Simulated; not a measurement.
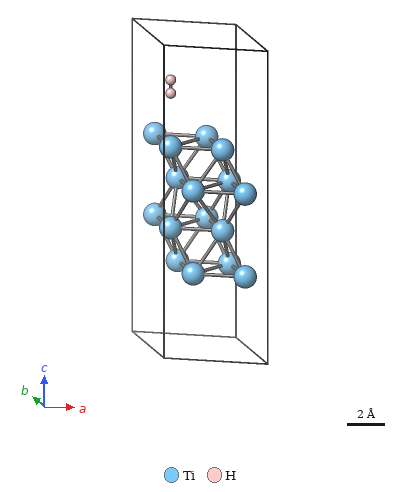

Figure 1. The structure as given in the input (ball-and-stick view of the cell of the calculation, with the vacuum cut short, seen slightly off an axis). An atom can appear more than once, as a periodic image.

Geometry relaxation of Ti₈H (part 1 of 3)

System: Ti₈H (slab, 18 atoms in the cell).
Method: DFT PBE+D3(BJ), scalar-relativistic, plane waves, PAW, no spin polarisation.

The structure derives from an entry of the Crystallography Open Database. The input holds or restrains some coordinates. Forces given for the steps count only the free coordinates. It belongs to a series of runs on one base structure; here: 1 H2 a cell, upright, over a top Ti site.

What the program printed
```
Engine: dft, aarch64-unknown-linux-gnu
Pseudopotentials: kind: paw
Pseudopotential: Ti, paw, valence charge 12, recommended cutoff 420 eV (normal), Ti.paw
Pseudopotential: H, paw, valence charge 1, recommended cutoff 420 eV (normal), H.paw
Functional definition: PBE
  parameter kappa = 0.804
  parameter beta = 0.06672455060314922
  exchange = pbe_x(kappa = kappa, mu = beta*pi^2/3)
  correlation = pbe_c(beta = beta)
Crystal: 18 atoms, lattice volume = 739.183 Å³
Basis set: ecut = 420 eV, 14497 PW (Γ), exchange–correlation on 80×80×360 points (8 copies of the dense FFT grid, shifted against one another)
Bands: 117, of which v1, the nominal top of the filled ones, is band 97 counted from 1 (96 counted from 0)
Symmetry: 6 space group operations
Space group: P3m1 (ITA 156), of the structure as read, at distance tolerance 9.0e-5 Å
k-points: 4 of 16 (time reversal used)
Non-local potential: Ti, projectors of the file, l = 0: 3, l = 1: 2, l = 2: 3, l = 3: 1
Non-local potential: H, projectors of the file, l = 0: 2, l = 1: 1
PAW form: soft (Blöchl's): semilocal exchange-correlation on the pseudo side does not see the compensation charge
PAW one-centre angular grid: Ti, 590 points (default); XC on 64 Gauss nodes
PAW one-centre angular grid: H, 110 points (default); XC on 64 Gauss nodes
Initial density: superposition of atomic densities (neutral atoms: chi_scale 0, normalization atom), corrected by the library's trained network
Initial wavefunctions: pseudopotential atomic-orbital guess
Functional: x = pbe(κ = 0.804, μ = 0.2195149727645171), c = pbe(β = 0.06672455060314922)
SCF iter   1: F=—  HF=-40026.613227 eV  |F-HF|=—  |Δ(HF+E_count)|=         —  Δρ=6.95e-3  dr2=2.23e0  ethr=1.77e-3  p=0.005 e·Å  D=1.20e-3 V/Å  ΔV_dip=-0.03 eV  dr2_dipole=8.42e-2  V_vac-E_F(+/−)=4.19/4.22 eV  ⟨swp⟩=9.2  Hψ=2175  notcnv=0
efield: sawtooth ramp at fractional position 0.9994 (placed from the atoms, in the widest stretch of the axis that holds none; the zero of the levels goes with the place), width 0.0400; the density the first Hamiltonian is built on has a dipole p = 0.005 e·Å; the dipole correction subtracts the counter field D = 1.20e-3 V/Å, which shifts the + side's vacuum level by -0.03 eV against the − side's; the planar-averaged density in the ramp window peaks in size at 1.4e-4 e/Å³
preconditioner: auto → LDOS  [metal: Δε(μ)=0.106 eV  Ē_g=2.351 eV  σ=0.100 eV  W_gap=0.44  n_scr=112 (ndim 8)  ℏωp=11.1 eV  f_vac=0.547  D(μ)=26.87/eV (n_scr^D=230)  β→1.0]
SCF iter   2: F=—  HF=-40026.577950 eV  |F-HF|=—  |Δ(HF+E_count)|=   3.53e-2  Δρ=3.09e-3  dr2=3.25e-1  ethr=1.15e-3  p=0.026 e·Å  D=6.39e-3 V/Å  ΔV_dip=-0.16 eV  dr2_dipole=7.92e-5  V_vac-E_F(+/−)=4.32/4.49 eV  ⟨swp⟩=2.0  Hψ=575  notcnv=0  defer=14
SCF iter   3: F=—  HF=-40026.570900 eV  |F-HF|=—  |Δ(HF+E_count)|=   7.05e-3  Δρ=6.98e-4  dr2=8.56e-3  ethr=1.68e-4  p=0.033 e·Å  D=8.07e-3 V/Å  ΔV_dip=-0.21 eV  dr2_dipole=1.50e-5  V_vac-E_F(+/−)=4.29/4.50 eV  ⟨swp⟩=2.0  Hψ=521  notcnv=0  defer=17
SCF iter   4: F=—  HF=-40026.571542 eV  |F-HF|=—  |Δ(HF+E_count)|=   6.42e-4  Δρ=2.68e-4  dr2=1.33e-3  ethr=4.41e-6  p=0.039 e·Å  D=9.55e-3 V/Å  ΔV_dip=-0.24 eV  dr2_dipole=8.92e-6  V_vac-E_F(+/−)=4.28/4.52 eV  ⟨swp⟩=2.5  Hψ=641  notcnv=0  defer=4
SCF iter   5: F=—  HF=-40026.571775 eV  |F-HF|=—  |Δ(HF+E_count)|=   2.33e-4  Δρ=1.34e-4  dr2=4.01e-4  ethr=6.84e-7  p=0.043 e·Å  D=1.05e-2 V/Å  ΔV_dip=-0.27 eV  dr2_dipole=2.87e-6  V_vac-E_F(+/−)=4.26/4.53 eV  ⟨swp⟩=2.0  Hψ=580  notcnv=0  defer=4
SCF iter   6: F=—  HF=-40026.571783 eV  |F-HF|=—  |Δ(HF+E_count)|=   8.33e-6  Δρ=3.68e-5  dr2=4.82e-5  ethr=2.06e-7  p=0.044 e·Å  D=1.08e-2 V/Å  ΔV_dip=-0.28 eV  dr2_dipole=2.48e-6  V_vac-E_F(+/−)=4.26/4.54 eV  ⟨swp⟩=2.0  Hψ=575  notcnv=0  defer=4
SCF iter   7: F=-40026.571785 eV  HF=-40026.571788 eV  |F-HF|=3.63e-6  |Δ(HF+E_count)|=   5.39e-6  Δρ=1.18e-5  dr2=4.31e-6  ethr=2.06e-8  p=0.045 e·Å  D=1.09e-2 V/Å  ΔV_dip=-0.28 eV  dr2_dipole=7.04e-7  V_vac-E_F(+/−)=4.26/4.54 eV  ⟨swp⟩=32.8  Hψ=4933  notcnv=0
SCF 1 converged in 7 iterations: F = -40026.571785 eV  dr2 = 4.31e-6
  greatest PAW one-centre occupation: 0.999 electrons in one spin orbital (limit 2), on the Ti atom at site 8 (counted from 0), in its partial waves of l = 0
relax step   1: F+E_penalty+E_count = -40026.57178468 eV  Δ(F+E_penalty+E_count) = +0.000e0 eV  max|allowed force component| = 1.706e-1 eV/Å  Δτ_max = 0.0000 Å  (7 SCF iters, dr2 threshold 4.00e-5 eV, accepted)
Initial density: handed on by an earlier stage of this run
Initial wavefunctions: those handed on with the density
iter 1 solved again at ethr=5.61e-5 eV; its pass at ethr=3.10e-3 eV (dr2=1.09e-1 eV) is discarded
SCF iter   1: F=—  HF=-40026.602243 eV  |F-HF|=—  |Δ(HF+E_count)|=         —  Δρ=4.61e-3  dr2=1.06e-1  ethr=5.61e-5  p=0.045 e·Å  D=1.09e-2 V/Å  ΔV_dip=-0.28 eV  dr2_dipole=3.32e-5  V_vac-E_F(+/−)=4.26/4.54 eV  ⟨swp⟩=2.0  Hψ=1293  notcnv=0  defer=3
efield: sawtooth ramp at fractional position 0.9994 (handed on by an earlier solve), width 0.0400; the density the first Hamiltonian is built on has a dipole p = 0.045 e·Å; the dipole correction subtracts the counter field D = 1.09e-2 V/Å, which shifts the + side's vacuum level by -0.28 eV against the − side's; the planar-averaged density in the ramp window peaks in size at 6.1e-6 e/Å³
preconditioner: auto → LDOS  [metal: Δε(μ)=0.028 eV  Ē_g=2.341 eV  σ=0.100 eV  W_gap=0.15  n_scr=112 (ndim 8)  ℏωp=11.1 eV  f_vac=0.547  D(μ)=27.97/eV (n_scr^D=230)  β→1.0]
SCF iter   2: F=—  HF=-40026.579203 eV  |F-HF|=—  |Δ(HF+E_count)|=   2.30e-2  Δρ=1.49e-3  dr2=2.40e-2  ethr=5.47e-5  p=0.029 e·Å  D=7.17e-3 V/Å  ΔV_dip=-0.18 eV  dr2_dipole=2.43e-3  V_vac-E_F(+/−)=4.36/4.54 eV  ⟨swp⟩=3.0  Hψ=581  notcnv=0  defer=3
SCF iter   3: F=—  HF=-40026.573766 eV  |F-HF|=—  |Δ(HF+E_count)|=   5.44e-3  Δρ=1.46e-4  dr2=2.30e-4  ethr=1.24e-5  p=0.039 e·Å  D=9.66e-3 V/Å  ΔV_dip=-0.25 eV  dr2_dipole=2.30e-5  V_vac-E_F(+/−)=4.29/4.54 eV  ⟨swp⟩=3.0  Hψ=583  notcnv=0  defer=3
SCF iter   4: F=—  HF=-40026.573818 eV  |F-HF|=—  |Δ(HF+E_count)|=   5.17e-5  Δρ=6.23e-5  dr2=1.80e-4  ethr=1.19e-7  p=0.039 e·Å  D=9.44e-3 V/Å  ΔV_dip=-0.24 eV  dr2_dipole=1.29e-5  V_vac-E_F(+/−)=4.30/4.54 eV  ⟨swp⟩=3.0  Hψ=864  notcnv=0  defer=3
SCF iter   5: F=—  HF=-40026.573814 eV  |F-HF|=—  |Δ(HF+E_count)|=   4.06e-6  Δρ=2.22e-5  dr2=2.77e-5  ethr=9.26e-8  p=0.038 e·Å  D=9.31e-3 V/Å  ΔV_dip=-0.24 eV  dr2_dipole=4.29e-6  V_vac-E_F(+/−)=4.30/4.54 eV  ⟨swp⟩=2.0  Hψ=535  notcnv=0  defer=3
SCF iter   6: F=—  HF=-40026.573816 eV  |F-HF|=—  |Δ(HF+E_count)|=   2.10e-6  Δρ=1.64e-5  dr2=4.72e-6  ethr=1.43e-8  p=0.037 e·Å  D=9.13e-3 V/Å  ΔV_dip=-0.23 eV  dr2_dipole=4.26e-7  V_vac-E_F(+/−)=4.31/4.54 eV  ⟨swp⟩=2.0  Hψ=590  notcnv=0  defer=3
SCF iter   7: F=-40026.573816 eV  HF=-40026.573816 eV  |F-HF|=7.30e-8  |Δ(HF+E_count)|=   7.17e-8  Δρ=4.18e-6  dr2=2.86e-7  ethr=9.38e-10  p=0.037 e·Å  D=9.09e-3 V/Å  ΔV_dip=-0.23 eV  dr2_dipole=3.96e-8  V_vac-E_F(+/−)=4.31/4.54 eV  ⟨swp⟩=22.8  Hψ=4506  notcnv=0
SCF 2 converged in 7 iterations: F = -40026.573816 eV  dr2 = 2.86e-7
  greatest PAW one-centre occupation: 0.999 electrons in one spin orbital (limit 2), on the Ti atom at site 11 (counted from 0), in its partial waves of l = 0
relax step   2: F+E_penalty+E_count = -40026.57381602 eV  Δ(F+E_penalty+E_count) = -2.031e-3 eV  max|allowed force component| = 7.507e-3 eV/Å  Δτ_max = 0.1194 Å  (7 SCF iters, dr2 threshold 1.82e-6 eV, accepted)
iter 1 solved again at ethr=1.52e-10 eV; its pass at ethr=3.10e-3 eV (dr2=2.94e-7 eV) is discarded
SCF iter   1: F=—  HF=-40026.573902 eV  |F-HF|=—  |Δ(HF+E_count)|=         —  Δρ=4.18e-6  dr2=2.94e-7  ethr=1.52e-10  p=0.037 e·Å  D=9.09e-3 V/Å  ΔV_dip=-0.23 eV  dr2_dipole=4.71e-8  V_vac-E_F(+/−)=4.31/4.54 eV  ⟨swp⟩=1.0  Hψ=1112  notcnv=0
efield: sawtooth ramp at fractional position 0.9994 (handed on by an earlier solve), width 0.0400; the density the first Hamiltonian is built on has a dipole p = 0.037 e·Å; the dipole correction subtracts the counter field D = 9.09e-3 V/Å, which shifts the + side's vacuum level by -0.23 eV against the − side's; the planar-averaged density in the ramp window peaks in size at 6.1e-6 e/Å³
preconditioner: auto → LDOS  [metal: Δε(μ)=0.027 eV  Ē_g=2.338 eV  σ=0.100 eV  W_gap=0.15  n_scr=112 (ndim 8)  ℏωp=11.1 eV  f_vac=0.547  D(μ)=28.00/eV (n_scr^D=230)  β→1.0]
SCF iter   2: F=—  HF=-40026.573816 eV  |F-HF|=—  |Δ(HF+E_count)|=   8.61e-5  Δρ=3.30e-6  dr2=1.40e-7  ethr=1.52e-10  p=0.037 e·Å  D=9.09e-3 V/Å  ΔV_dip=-0.23 eV  dr2_dipole=2.23e-10  V_vac-E_F(+/−)=4.31/4.54 eV  ⟨swp⟩=2.2  Hψ=776  notcnv=0
SCF iter   3: F=-40026.573816 eV  HF=-40026.573816 eV  |F-HF|=8.66e-9  |Δ(HF+E_count)|=   2.27e-8  Δρ=9.45e-7  dr2=1.76e-8  ethr=5.15e-11  p=0.037 e·Å  D=9.09e-3 V/Å  ΔV_dip=-0.23 eV  dr2_dipole=1.27e-9  V_vac-E_F(+/−)=4.31/4.54 eV  ⟨swp⟩=11.2  Hψ=2923  notcnv=0
SCF 3 converged in 3 iterations: F = -40026.573816 eV  dr2 = 1.76e-8
relax step   3: F+E_penalty+E_count = -40026.57381627 eV  Δ(F+E_penalty+E_count) = -2.513e-7 eV  max|allowed force component| = 7.399e-3 eV/Å  Δτ_max = 0.0000 Å  (3 SCF iters, accepted)
SCF iter   1: F=—  HF=-40026.579504 eV  |F-HF|=—  |Δ(HF+E_count)|=         —  Δρ=2.02e-3  dr2=4.75e-2  ethr=9.73e-5  p=0.037 e·Å  D=9.09e-3 V/Å  ΔV_dip=-0.23 eV  dr2_dipole=6.11e-3  V_vac-E_F(+/−)=4.31/4.54 eV  ⟨swp⟩=3.0  Hψ=753  notcnv=0  defer=7
efield: sawtooth ramp at fractional position 0.9994 (handed on by an earlier solve), width 0.0400; the density the first Hamiltonian is built on has a dipole p = 0.037 e·Å; the dipole correction subtracts the counter field D = 9.09e-3 V/Å, which shifts the + side's vacuum level by -0.23 eV against the − side's; the planar-averaged density in the ramp window peaks in size at 6.1e-6 e/Å³
preconditioner: auto → LDOS  [metal: Δε(μ)=0.033 eV  Ē_g=2.336 eV  σ=0.100 eV  W_gap=0.18  n_scr=112 (ndim 8)  ℏωp=11.1 eV  f_vac=0.547  D(μ)=28.23/eV (n_scr^D=254)  β→1.0]
SCF iter   2: F=—  HF=-40026.574969 eV  |F-HF|=—  |Δ(HF+E_count)|=   4.54e-3  Δρ=6.91e-4  dr2=7.10e-3  ethr=2.45e-5  p=0.030 e·Å  D=7.28e-3 V/Å  ΔV_dip=-0.19 eV  dr2_dipole=1.25e-3  V_vac-E_F(+/−)=4.36/4.54 eV  ⟨swp⟩=3.0  Hψ=602  notcnv=0  defer=7
SCF iter   3: F=—  HF=-40026.573958 eV  |F-HF|=—  |Δ(HF+E_count)|=   1.01e-3  Δρ=1.16e-4  dr2=2.13e-4  ethr=3.66e-6  p=0.035 e·Å  D=8.65e-3 V/Å  ΔV_dip=-0.22 eV  dr2_dipole=3.40e-5  V_vac-E_F(+/−)=4.32/4.54 eV  ⟨swp⟩=3.0  Hψ=583  notcnv=0  defer=7
SCF iter   4: F=—  HF=-40026.573964 eV  |F-HF|=—  |Δ(HF+E_count)|=   6.50e-6  Δρ=4.74e-5  dr2=4.49e-5  ethr=1.10e-7  p=0.035 e·Å  D=8.50e-3 V/Å  ΔV_dip=-0.22 eV  dr2_dipole=3.30e-7  V_vac-E_F(+/−)=4.32/4.54 eV  ⟨swp⟩=3.0  Hψ=600  notcnv=0  defer=7
SCF iter   5: F=—  HF=-40026.574030 eV  |F-HF|=—  |Δ(HF+E_count)|=   6.56e-5  Δρ=8.23e-6  dr2=1.14e-6  ethr=2.31e-8  p=0.035 e·Å  D=8.46e-3 V/Å  ΔV_dip=-0.22 eV  dr2_dipole=1.07e-7  V_vac-E_F(+/−)=4.32/4.54 eV  ⟨swp⟩=2.5  Hψ=584  notcnv=0  defer=7
SCF iter   6: F=—  HF=-40026.574030 eV  |F-HF|=—  |Δ(HF+E_count)|=   4.62e-7  Δρ=4.94e-6  dr2=6.39e-7  ethr=5.15e-11  p=0.034 e·Å  D=8.43e-3 V/Å  ΔV_dip=-0.22 eV  dr2_dipole=1.42e-7  V_vac-E_F(+/−)=4.32/4.54 eV  ⟨swp⟩=22.2  Hψ=3806  notcnv=0
SCF iter   7: F=-40026.574030 eV  HF=-40026.574030 eV  |F-HF|=4.53e-9  |Δ(HF+E_count)|=   8.05e-8  Δρ=1.82e-6  dr2=4.00e-8  ethr=5.15e-11  p=0.034 e·Å  D=8.43e-3 V/Å  ΔV_dip=-0.22 eV  dr2_dipole=1.13e-10  V_vac-E_F(+/−)=4.32/4.54 eV  ⟨swp⟩=10.0  Hψ=3267  notcnv=0
SCF 4 converged in 7 iterations: F = -40026.574030 eV  dr2 = 4.00e-8
  greatest PAW one-centre occupation: 0.999 electrons in one spin orbital (limit 2), on the Ti atom at site 10 (counted from 0), in its partial waves of l = 0
relax step   4: F+E_penalty+E_count = -40026.57403048 eV  Δ(F+E_penalty+E_count) = -2.142e-4 eV  max|allowed force component| = 1.771e-2 eV/Å  Δτ_max = 0.0488 Å  (7 SCF iters, accepted)
```

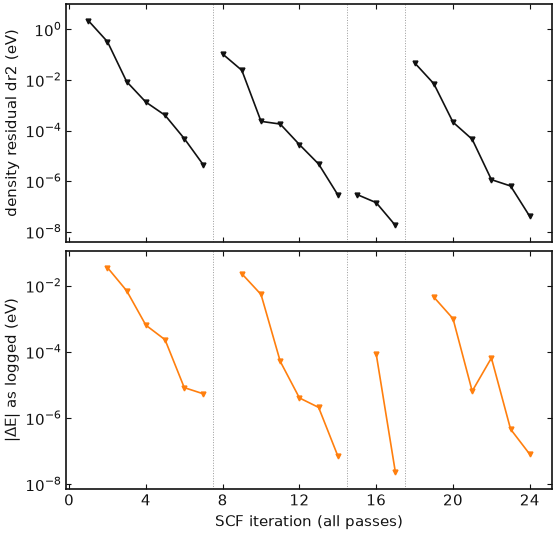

Figure 2. Convergence of the self-consistent field: density residual dr2 and size of the energy change against the SCF iteration. The dotted lines part the SCF passes of the relaxation: geometry steps, rejected trials and re-solves on a re-selected basis. The passes take 7, 7, 3 and 7 iterations.

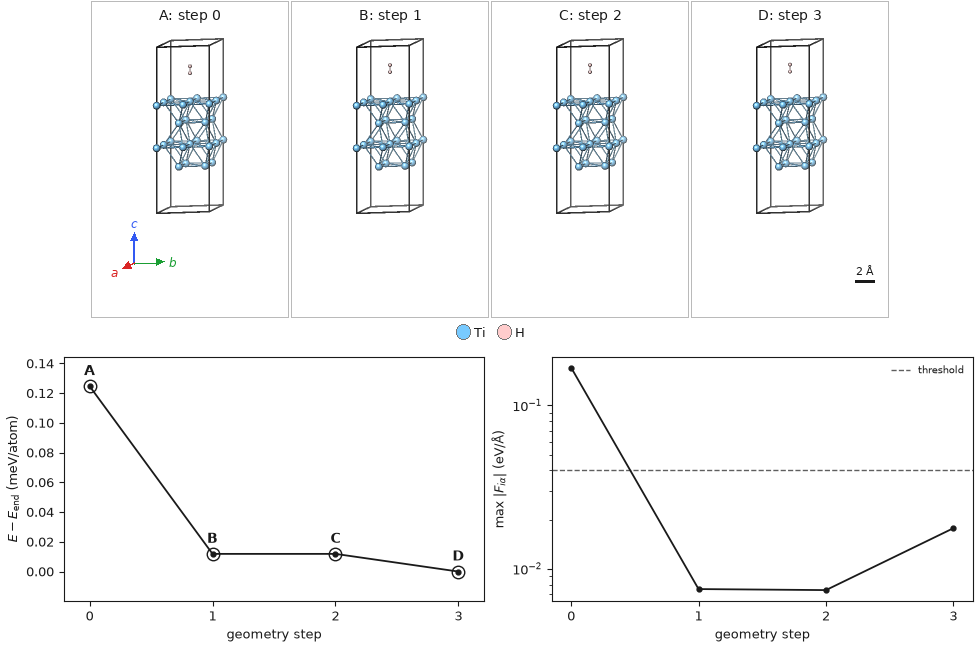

Figure 3. Frames of the restrained relaxation (ball-and-stick view of the cell of the calculation, with the vacuum cut short (origin shifted), seen slightly off an axis) above the curves, on which the letters mark them (the first geometry is step 0 here and step 1 in the log).

Timing: the PBE+D3(BJ) relaxation behind this (18 atoms in its input) took 60 s (wall time) on 4 threads of Arm Neoverse V1, with a peak memory of 1.6 GiB. Command: `dft run input.yaml --threads 4 --pin off --max-ram 10240MiB --backend cpu --events-out ev --progress --plain --runs-dir out`. The host was shared, so the time is rough. The program was a development build.
